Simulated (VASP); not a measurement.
# Gap of NiS, level by level, part 2 of 4

Aim: the band gap of NiS at many levels of theory on one cell, with the cost of each. LASPH is on for some levels and off for others; the table marks which. The start is a cell from a database of measured crystal structures.

VASP 6.6.1, plane waves and PAW; the level of theory is named at each step.

Still holding for the runs below: The k-mesh is coarse for a metal.

So far. Step 2 (Bands with LDA): There is no gap at this level.

The database entry behind the starting cell differs from later determinations by our own check (about 0.4 % short), so it need not match the best structure at ambient conditions.

### 3. Bands with PBEsol

This step: PBEsol, spin-polarised from a ferromagnetic start; plane waves and PAW (Ni, S) (VASP 6.6.1).

PBEsol restores the gradient expansion of exchange and is tuned for the cells of solids.

The input, INCAR:

```
SYSTEM = NiS
PREC = Accurate
ENCUT = 400
EDIFF = 1E-06
NELM = 100
ISMEAR = 0
SIGMA = 0.02
LREAL = .FALSE.
ALGO = Normal
GGA = PS
NBANDS = 32
ISPIN = 2
MAGMOM = 1 1 0 0
LMAXMIX = 4
LORBIT = 11
LWAVE = .FALSE.
LCHARG = .FALSE.
KPAR = 8
```

The input, POSCAR:

```
NiS
1.0
    3.4250000000      0.0000000000      0.0000000000
   -1.7125000000      2.9661370080      0.0000000000
    0.0000000000      0.0000000000      5.3400000000
Ni S
2 2
Direct
    0.0000000000      0.0000000000      0.0000000000
    0.0000000000      0.0000000000      0.5000000000
    0.3333333333      0.6666666667      0.2500000000
    0.6666666667      0.3333333333      0.7500000000
```

The input, KPOINTS:

```
Automatic mesh
0
Gamma
5 5 3
0 0 0
```

The input, KPOINTS_OPT:

```
Line mode
16
Line-mode
Reciprocal
  0.00000000   0.00000000   0.00000000 GAMMA
  0.50000000   0.00000000   0.00000000 M

  0.50000000   0.00000000   0.00000000 M
  0.33333333   0.33333333   0.00000000 K

  0.33333333   0.33333333   0.00000000 K
  0.00000000   0.00000000   0.00000000 GAMMA

  0.00000000   0.00000000   0.00000000 GAMMA
  0.00000000   0.00000000   0.50000000 A

  0.00000000   0.00000000   0.50000000 A
  0.50000000   0.00000000   0.50000000 L

  0.50000000   0.00000000   0.50000000 L
  0.33333333   0.33333333   0.50000000 H

  0.33333333   0.33333333   0.50000000 H
  0.00000000   0.00000000   0.50000000 A

  0.50000000   0.00000000   0.50000000 L
  0.50000000   0.00000000   0.00000000 M

  0.33333333   0.33333333   0.00000000 K
  0.33333333   0.33333333   0.50000000 H
```

Potentials, in the order of the species: Ni and S (PBE family, release 64).

Started as:

```sh
> mpirun -np 8 vasp_std
```

Output:

```text
[banner, memory and clock lines left out]
running    8 mpi-ranks, on    1 nodes
 distrk:  each k-point on    1 cores,    8 groups
 distr:  one band on    1 cores,    1 groups

 POSCAR found type information on POSCAR NiS
 POSCAR found :  2 types and       4 ions
 [... a notice as in an earlier step ...]

 [... a notice as in an earlier step ...]

 LDA part: xc-table for (Slater+PW92), standard interpolation
 POSCAR, INCAR and KPOINTS ok, starting setup
 FFT: planning ... GRIDC
 FFT: planning ... GRID_SOFT
 FFT: planning ... GRID
 WAVECAR not read
 entering main loop
       N       E                     dE             d eps       ncg     rms          rms(c)
DAV:   1     0.193246008079E+03    0.19325E+03   -0.11370E+04  1312   0.959E+02
DAV:   2    -0.649018873486E+01   -0.19974E+03   -0.17964E+03  1360   0.238E+02
DAV:   3    -0.242322095374E+02   -0.17742E+02   -0.16815E+02  1536   0.762E+01
DAV:   4    -0.246715336160E+02   -0.43932E+00   -0.43815E+00  1472   0.121E+01
DAV:   5    -0.246836045439E+02   -0.12071E-01   -0.12070E-01  1736   0.203E+00    0.206E+01
DAV:   6    -0.270801246570E+02   -0.23965E+01   -0.17250E+01  1576   0.755E+01    0.244E+01
DAV:   7    -0.223878412052E+02    0.46923E+01   -0.75063E+00  1600   0.584E+01    0.709E+00
DAV:   8    -0.224127004708E+02   -0.24859E-01   -0.37850E-01  1600   0.425E+00    0.317E+00
DAV:   9    -0.224105883170E+02    0.21122E-02   -0.14538E-02  1776   0.970E-01    0.107E+00
DAV:  10    -0.224113900757E+02   -0.80176E-03   -0.31495E-03  1888   0.101E+00    0.432E-01
DAV:  11    -0.224120938242E+02   -0.70375E-03   -0.18556E-03  1800   0.351E-01    0.221E-01
DAV:  12    -0.224122856005E+02   -0.19178E-03   -0.20040E-04  1664   0.124E-01    0.126E-01
DAV:  13    -0.224123454376E+02   -0.59837E-04   -0.46178E-05  1712   0.777E-02    0.426E-02
DAV:  14    -0.224123520073E+02   -0.65698E-05   -0.92732E-06  1496   0.233E-02    0.155E-02
DAV:  15    -0.224123515951E+02    0.41224E-06   -0.91141E-07  1104   0.104E-02
   1 F= -.22412352E+02 E0= -.22411671E+02  d E =-.136066E-02  mag=    -0.3194
 Start KPOINTS_OPT (optional k-point list driver)
k-point batch [1-10\144]
       N       E                     dE             ncg
DAV:   1     0.359394672195E+04    0.10909E+04     1288
DAV:   2     0.153697891329E+04   -0.20570E+04     1376
DAV:   3     0.135587958458E+04   -0.18110E+03     1440
DAV:   4     0.135170355170E+04   -0.41760E+01     1520
DAV:   5     0.135159361957E+04   -0.10993E+00     1672
DAV:   6     0.135159028822E+04   -0.33313E-02     1504
DAV:   7     0.135159011471E+04   -0.17351E-03     1864
DAV:   8     0.135159011380E+04   -0.91264E-06     1152
[...]
k-point batch [141-144\144]
       N       E                     dE             ncg
DAV:   1     0.811014836226E+04   -0.31973E+04      520
DAV:   2     0.732022222659E+04   -0.78993E+03      568
DAV:   3     0.725518409012E+04   -0.65038E+02      632
DAV:   4     0.725375416952E+04   -0.14299E+01      616
DAV:   5     0.725371016739E+04   -0.44002E-01      712
DAV:   6     0.725370824526E+04   -0.19221E-02      672
DAV:   7     0.725370819823E+04   -0.47033E-04      768
DAV:   8     0.725370819810E+04   -0.13175E-06      456
```

Elapsed: 14 s, on 8 MPI ranks of Intel Xeon 6975P-C (Granite Rapids), shared host; peak memory 1.6 GiB; 1.8 min of CPU time.

OUTCAR, selected parts (step 3):

```text
 Found     10 irreducible k-points:

   NELECT =      32.0000    total number of electrons

 E-fermi :   8.4976

 spin component 1
 k-point     1 :       0.0000    0.0000    0.0000
  band No.  band energies     occupation
    ...
     12       6.9613      1.00000
     13       7.0459      1.00000
     14       7.0459      1.00000
     15       7.5550      1.00000
     16       8.0752      1.00000
     17      10.0323      0.00000
     18      10.0323      0.00000
     19      12.0962      0.00000
     20      12.7435      0.00000
     21      15.2566      0.00000
    ...

 k-point     2 :       0.2000    0.0000    0.0000
  band No.  band energies     occupation
    ...
     11       6.8349      1.00000
     12       6.9195      1.00000
     13       7.0377      1.00000
     14       7.2351      1.00000
     15       7.9680      1.00000
     16       8.6875      0.00000
     17       8.7060      0.00000
     18       9.8376      0.00000
     19      13.4089      0.00000
     20      14.3863      0.00000
    ...

 k-point     3 :       0.4000    0.0000    0.0000
  band No.  band energies     occupation
    ...
     12       6.8722      1.00000
     13       6.8962      1.00000
     14       7.0796      1.00000
     15       7.4574      1.00000
     16       7.8116      1.00000
     17       9.1485      0.00000
     18      10.0368      0.00000
     19      13.0208      0.00000
     20      13.3904      0.00000
     21      13.5828      0.00000
    ...

 k-point     4 :       0.2000    0.2000    0.0000
  band No.  band energies     occupation
    ...
     11       6.8543      1.00000
     12       6.8795      1.00000
     13       7.0307      1.00000
     14       7.0764      1.00000
     15       7.7389      1.00000
     16       8.6467      0.00000
     17       8.6902      0.00000
     18       9.0332      0.00000
     19      12.7612      0.00000
     20      14.8441      0.00000
    ...

  Total       -2.2594663     -2.2594663     -4.0760047      0.0000000     -0.0000000      0.0000000
  in kB      -66.7303516    -66.7303516   -120.3794136      0.0000000     -0.0000000      0.0000000
  external PRESSURE =     -84.6133723 kB  Pullay stress =       0.0000000 kB

 POSITION                                       TOTAL-FORCE (eV/Angst)
 -----------------------------------------------------------------------------------
      0.00000      0.00000      0.00000         0.000000      0.000000     -0.000000
      0.00000      0.00000      2.67000         0.000000      0.000000     -0.000000
     -0.00000      1.97742      1.33500        -0.000000      0.000000     -0.000000
      1.71250      0.98871      4.00500         0.000000     -0.000000      0.000000
 -----------------------------------------------------------------------------------
    total drift:                               -0.000000      0.000000      0.000000

  FREE ENERGIE OF THE ION-ELECTRON SYSTEM (eV)
  ---------------------------------------------------
  free  energy   TOTEN  =       -22.4123515951 eV

  energy  without entropy=      -22.4109909395  energy(sigma->0) =      -22.41167127

 total charge
# of ion       s       p       d       tot
------------------------------------------
    1        0.388   0.451   8.408   9.248
    2        0.388   0.451   8.408   9.248
    3        1.346   2.262   0.000   3.608
    4        1.346   2.262   0.000   3.608
--------------------------------------------------
tot          3.469   5.426  16.817  25.712

 magnetization (x)
# of ion       s       p       d       tot
------------------------------------------
    1       -0.003  -0.003  -0.110  -0.116
    2       -0.003  -0.003  -0.110  -0.116
    3       -0.004  -0.026   0.000  -0.030
    4       -0.004  -0.026   0.000  -0.030
--------------------------------------------------
tot         -0.015  -0.058  -0.220  -0.293

[... 9 parts as in an earlier step ...]

[... 9 further parts left out ...]
```

The magnetic state follows from one typed start and may not be the lowest. LASPH is off, so gradient terms of the non-spherical density inside the spheres are left out; for open d or f shells this can shift gaps and moments. The PAW data sets were made with PBE, which is usual practice but a small mismatch for other functionals. At this level the cell is under a tension of 8.5 GPa, so at these settings it is away from equilibrium.

This step gave:

| Item | Value |
| --- | --- |
| SCF cycles | 15 |
| free energy (TOTEN) | -22.41 eV |
| energy at zero smearing | -22.41 eV |
| Fermi energy | 8.498 eV |
| pressure | -8.461 GPa |
| moment of the cell, from the last line of the log | -0.3194 μB |

Spin up. The electronic bands at the labelled points (eV, zero at the Fermi level; # counts the bands kept):

```csv
point,#11,#12,#13,#14,#15,#16,#17,#18
Γ,-1.45,-1.45,-0.94,-0.42,1.54,1.54,3.60,4.25
M,-1.65,-1.39,-1.22,-0.73,0.61,1.59,4.49,4.79
K,-1.61,-1.34,-0.68,-0.68,-0.19,-0.19,2.76,7.67
Γ,-1.45,-1.45,-0.94,-0.42,1.54,1.54,3.60,4.25
A,-1.54,-1.54,0.57,0.57,0.57,0.57,5.25,5.25
L,-1.46,-1.46,-0.33,-0.33,0.39,0.39,3.45,3.45
H,-1.36,-1.36,-1.17,-1.17,1.31,1.31,5.42,5.42
A,-1.54,-1.54,0.57,0.57,0.57,0.57,5.25,5.25
jump to L,-1.46,-1.46,-0.33,-0.33,0.39,0.39,3.45,3.45
M,-1.65,-1.39,-1.22,-0.73,0.61,1.59,4.49,4.79
jump to K,-1.61,-1.34,-0.68,-0.68,-0.19,-0.19,2.76,7.67
H,-1.36,-1.36,-1.17,-1.17,1.31,1.31,5.42,5.42
```

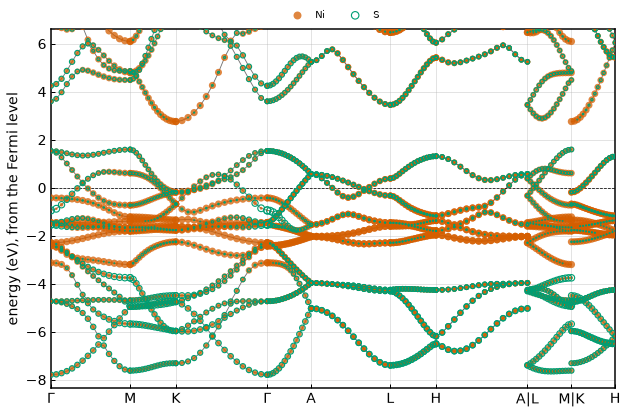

Electronic bands along the path; dots are coloured as in the legend, and their area grows with the weight.

Spin down. The electronic bands at the labelled points (eV, zero at the Fermi level; # counts the bands kept):

```csv
point,#11,#12,#13,#14,#15,#16,#17,#18
Γ,-1.57,-1.57,-0.98,-0.52,1.43,1.43,3.57,4.21
M,-1.74,-1.49,-1.31,-0.87,0.50,1.49,4.46,4.74
K,-1.73,-1.44,-0.79,-0.79,-0.31,-0.31,2.71,7.62
Γ,-1.57,-1.57,-0.98,-0.52,1.43,1.43,3.57,4.21
A,-1.62,-1.62,0.47,0.47,0.47,0.47,5.21,5.21
L,-1.55,-1.55,-0.44,-0.44,0.27,0.27,3.42,3.42
H,-1.51,-1.51,-1.26,-1.26,1.20,1.20,5.39,5.39
A,-1.62,-1.62,0.47,0.47,0.47,0.47,5.21,5.21
jump to L,-1.55,-1.55,-0.44,-0.44,0.27,0.27,3.42,3.42
M,-1.74,-1.49,-1.31,-0.87,0.50,1.49,4.46,4.74
jump to K,-1.73,-1.44,-0.79,-0.79,-0.31,-0.31,2.71,7.62
H,-1.51,-1.51,-1.26,-1.26,1.20,1.20,5.39,5.39
```

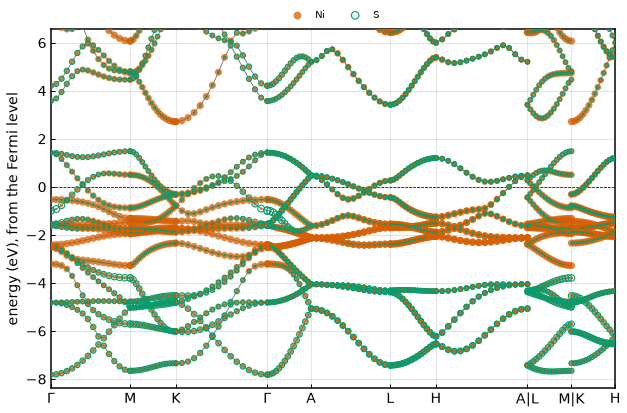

Electronic bands along the path; dots are coloured as in the legend, and their area grows with the weight.

Spin moment in the PAW sphere by atom:

```csv
atom,spin moment in the PAW sphere (μB)
Ni1,-0.116
Ni2,-0.116
S3,-0.030
S4,-0.030
```

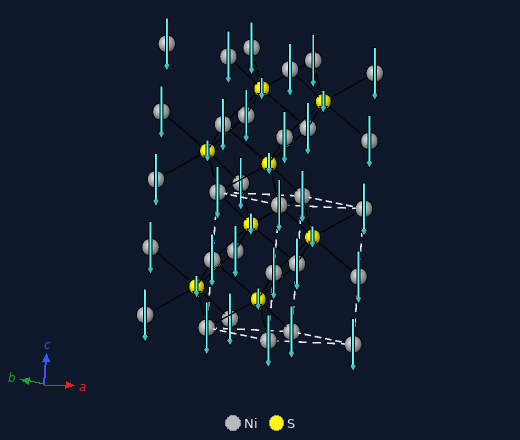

Spin moment in the PAW sphere as arrows, the longest 0.116 μB. Up and down stand for the sign. Arrows give size and sign along the axis of quantisation, drawn up and down the page. Each arrow also spans its atom, so small moments look longer than they are. Bonds to atoms that aren't drawn are left out. 1×2×2 cells are drawn. Some periodic images of atoms are drawn too.

There is no gap at this level.

### 4. Bands with r2SCAN

This step: r2SCAN, spin-polarised from a ferromagnetic start; plane waves and PAW (Ni, S) (VASP 6.6.1).

r2SCAN adds the kinetic-energy density, costs more than a GGA and is run with LASPH.

INCAR: that of step 3 with these lines changed.

```diff
@@ -9,3 +9,4 @@
 ALGO = Normal
-GGA = PS
+METAGGA = R2SCAN
+LASPH = .TRUE.
 NBANDS = 32
```

POSCAR is that of step 3.

KPOINTS is that of step 3.

KPOINTS_OPT is that of step 3.

Started as:

```sh
> mpirun -np 8 vasp_std
```

Output:

```text
[banner, memory and clock lines left out]
running    8 mpi-ranks, on    1 nodes
[...]
[... a notice as in an earlier step ...]

 [... a notice as in an earlier step ...]

 LDA part: xc-table for (None), standard interpolation
 POSCAR, INCAR and KPOINTS ok, starting setup
[...]
entering main loop
       N       E                     dE             d eps       ncg     rms          rms(c)
DAV:   1     0.175416606438E+03    0.17542E+03   -0.11697E+04  1312   0.987E+02
DAV:   2    -0.295667551218E+02   -0.20498E+03   -0.18486E+03  1352   0.245E+02
DAV:   3    -0.480747200528E+02   -0.18508E+02   -0.17606E+02  1520   0.795E+01
DAV:   4    -0.485280578776E+02   -0.45334E+00   -0.45223E+00  1480   0.125E+01
[...]
DAV:  14    -0.413208471857E+02   -0.29530E-05   -0.34527E-05  1824   0.752E-02    0.296E-02
DAV:  15    -0.413208558442E+02   -0.86586E-05   -0.83973E-06  1624   0.200E-02    0.671E-03
DAV:  16    -0.413208562212E+02   -0.37702E-06   -0.31542E-07   808   0.448E-03
   1 F= -.41320856E+02 E0= -.41320650E+02  d E =-.412643E-03  mag=     1.2799
 Start KPOINTS_OPT (optional k-point list driver)
k-point batch [1-10\144]
       N       E                     dE             ncg
DAV:   1     0.360015423425E+04    0.10971E+04     1288
DAV:   2     0.146852729055E+04   -0.21316E+04     1384
DAV:   3     0.127936322671E+04   -0.18916E+03     1432
DAV:   4     0.127508575656E+04   -0.42775E+01     1504
DAV:   5     0.127496020639E+04   -0.12555E+00     1736
DAV:   6     0.127495761061E+04   -0.25958E-02     1544
DAV:   7     0.127495752863E+04   -0.81979E-04     1880
DAV:   8     0.127495752836E+04   -0.27121E-06     1128
[...]
k-point batch [141-144\144]
       N       E                     dE             ncg
DAV:   1     0.811081036266E+04   -0.31967E+04      520
DAV:   2     0.729277780996E+04   -0.81803E+03      560
DAV:   3     0.722358620364E+04   -0.69192E+02      616
DAV:   4     0.722208027921E+04   -0.15059E+01      608
DAV:   5     0.722202952733E+04   -0.50752E-01      752
DAV:   6     0.722202747718E+04   -0.20502E-02      640
DAV:   7     0.722202734980E+04   -0.12738E-03      784
DAV:   8     0.722202734645E+04   -0.33475E-05      488
DAV:   9     0.722202734643E+04   -0.19332E-07      464
```

It took 41 s on 8 MPI ranks; peak memory 1.7 GiB; 5.4 min of CPU time.

OUTCAR, selected parts (step 4):

```text
  Total       -0.9104205     -0.9104205     -1.1694080      0.0000000      0.0000000      0.0000000
  in kB      -26.8880672    -26.8880672    -34.5369200      0.0000000      0.0000000      0.0000000
  external PRESSURE =     -29.4376848 kB  Pullay stress =       0.0000000 kB

 POSITION                                       TOTAL-FORCE (eV/Angst)
 -----------------------------------------------------------------------------------
      0.00000      0.00000      0.00000        -0.000000      0.000000      0.000000
      0.00000      0.00000      2.67000        -0.000000      0.000000      0.000000
     -0.00000      1.97742      1.33500         0.000000      0.000000      0.000000
      1.71250      0.98871      4.00500        -0.000000      0.000000      0.000000
 -----------------------------------------------------------------------------------
    total drift:                               -0.000000      0.000000      0.000000

  FREE ENERGIE OF THE ION-ELECTRON SYSTEM (eV)
  ---------------------------------------------------
  free  energy   TOTEN  =       -41.3208562212 eV

  energy  without entropy=      -41.3204435787  energy(sigma->0) =      -41.32064990

 magnetization (x)
# of ion       s       p       d       tot
------------------------------------------
    1        0.006   0.009   0.505   0.520
    2        0.006   0.009   0.505   0.520
    3        0.023   0.067   0.000   0.090
    4        0.023   0.067   0.000   0.090
--------------------------------------------------
tot          0.057   0.152   1.011   1.220

[... 2 parts as in an earlier step ...]

[... 1 further part left out ...]
[key lines of the parts left out:]
E-fermi :   8.4550
```

At this level the cell is under a tension of 2.9 GPa, so at these settings it is away from equilibrium.

Spin up. The electronic bands at the labelled points (eV, zero at the Fermi level; # counts the bands kept):

```csv
point,#11,#12,#13,#14,#15,#16,#17,#18
Γ,-1.73,-1.73,-1.08,-0.91,1.17,1.17,4.16,4.96
M,-2.10,-1.89,-1.69,-1.30,0.24,1.23,5.01,5.02
K,-2.15,-1.77,-1.12,-1.12,-0.65,-0.65,3.01,8.07
Γ,-1.73,-1.73,-1.08,-0.91,1.17,1.17,4.16,4.96
A,-1.88,-1.88,0.22,0.22,0.22,0.22,5.77,5.77
L,-1.92,-1.92,-0.74,-0.74,-0.02,-0.02,3.86,3.86
H,-1.97,-1.97,-1.62,-1.62,0.95,0.95,5.92,5.92
A,-1.88,-1.88,0.22,0.22,0.22,0.22,5.77,5.77
jump to L,-1.92,-1.92,-0.74,-0.74,-0.02,-0.02,3.86,3.86
M,-2.10,-1.89,-1.69,-1.30,0.24,1.23,5.01,5.02
jump to K,-2.15,-1.77,-1.12,-1.12,-0.65,-0.65,3.01,8.07
H,-1.97,-1.97,-1.62,-1.62,0.95,0.95,5.92,5.92
```

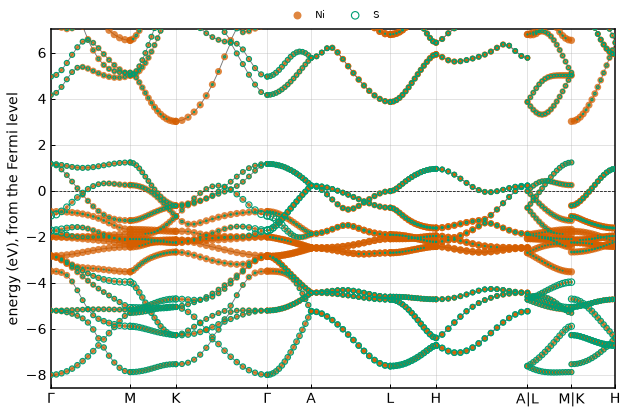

Electronic bands along the path; dots are coloured as in the legend, and their area grows with the weight.

There is no gap at this level.

[end of part 2 of 4]

[Lines on the potential files, build, host, timing and source positions are cut from VASP's logs without a mark.]

[Logs are printed without paths, hosts, clocks, repeated set-up lines and the standing remarks that a program may print on its own settings, such as how far it seeks lower states.]

[Hosts, paths, dates, database ids (printed as entryN), source tags and the programs' standing remarks are cut or masked in the printed files.]

[A measured line is paired with the nearest computed mode of its activity, which favours agreement.]

[In band tables of VASP the shares of atoms and orbitals are scaled to a sum of 1 inside the atoms' spheres.]
